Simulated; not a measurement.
# CuO (Tenorite): the cost of one run

All numbers are computed with an electronic-structure code through its Python package. Level of theory: DFT PBEsol, plane waves, PAW.

## 1. Starting point

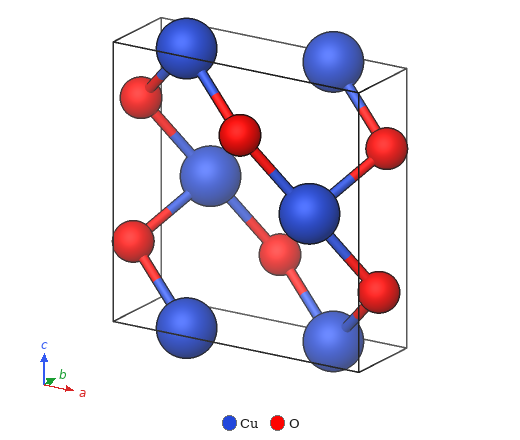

The structure that the script starts from, seen slightly off an axis (copper blue, oxygen red). The cell is the conventional one. Atoms on cell faces are repeated.

The script holds or builds the structure itself.

## 2. Script

run_eos.py reads:

```python
"""Equation of state of CuO."""

import warnings

import dft
import numpy as np

SCF_TOL = 1e-06
XC = "pbesol"
SMEARING = "gaussian"
KMESH = (10, 10, 6)

vectors0 = np.array([
    [2.34185, -1.7113, 0.0],
    [2.34185, 1.7113, 0.0],
    [-0.85003, 0.0, 5.05787],
])
sites = [
    ("Cu", (0.0, 0.5, 0.0)),
    ("Cu", (0.5, 0.0, 0.5)),
    ("O", (0.5816, 0.4184, 0.25)),
    ("O", (0.4184, 0.5816, 0.75)),
]


def on_lattice(cell):
    crystal = dft.Crystal(lattice=dft.Lattice.of(cell))
    for symbol, position in sites:
        crystal = crystal.atom(symbol, position)
    return crystal


def main() -> None:
    warnings.simplefilter("ignore", dft.DeckWarning)

    # uniform scaling of the cell
    volumes, energies = [], []
    for scale in np.linspace(0.95, 1.07, 5):
        cell = vectors0 * scale ** (1 / 3)
        calculation = (
            on_lattice(cell).calculation()
            .scf(tolerance=SCF_TOL, algorithm="direct_min")
            .mixing("anderson")
            .functional(XC)
            .occupations(SMEARING)  # fractional filling near the Fermi level
            .basis(47 * dft.Ry, density_ratio=8)
            .kpoints(*KMESH)
        )
        rep = calculation.run(threads=1, pin="off").report
        volumes.append(abs(np.linalg.det(cell)) / len(sites))
        energies.append(rep["free_energy_ev"] / len(sites))
        print(f"V = {volumes[-1]:8.4f} A^3/atom  F = {energies[-1]:.5f} eV/atom")

    # third-order Birch-Murnaghan: a cubic in V^(-2/3)
    x = np.array(volumes) ** (-2 / 3)
    poly = np.polynomial.Polynomial.fit(x, energies, 3).convert()
    roots = poly.deriv().roots()
    x0 = min((r.real for r in roots if abs(r.imag) < 1e-9 and poly.deriv(2)(r.real) > 0), key=lambda r: abs(r - x.mean()))
    v0 = x0 ** -1.5
    b0 = 4 / 9 * poly.deriv(2)(x0) * v0 ** (-7 / 3) * 160.21766
    b1 = 4 + 2 / 3 * x0 * poly.deriv(3)(x0) / poly.deriv(2)(x0)
    print(f"V0 = {v0:.4f} A^3/atom, B0 = {b0:.1f} GPa, dB/dP = {b1:.2f}")


if __name__ == "__main__":
    main()
```

## 3. The input behind the calls

The package turns the script's settings into the engine's input (first run):

```yaml
crystal:
  lattice:
    - [2.3021499576393563, -1.682289310804804, 0.0]
    - [2.3021499576393563, 1.682289310804804, 0.0]
    - [-0.8356199280449994, 0.0, 4.972126825477879]
  atoms:
    - { symbol: Cu, position: [0.0, 0.5, 0.0] }
    - { symbol: Cu, position: [0.5, 0.0, 0.5] }
    - { symbol: O, position: [0.5816, 0.4184, 0.25] }
    - { symbol: O, position: [0.4184, 0.5816, 0.75] }
basis:
  ecutwfc: 639.467576780718
  ecutrho_ratio: 8
kpoints:
  mp_grid:
    grid: [10, 10, 6]
hamiltonian:
  xc: pbesol
scf:
  algorithm: direct_min
  convergence:
    dr2_threshold: 1.0e-06
  mixing:
    algorithm: anderson
  occupations:
    method: gaussian
```

## 4. Running it

On the command line:

```
$ python run_eos.py
```

**Question.** How long does this script take on 1 thread of Arm Neoverse V1, shared host, and how much memory does it need?

About 4.8 min, with a peak of 1.2 GiB.
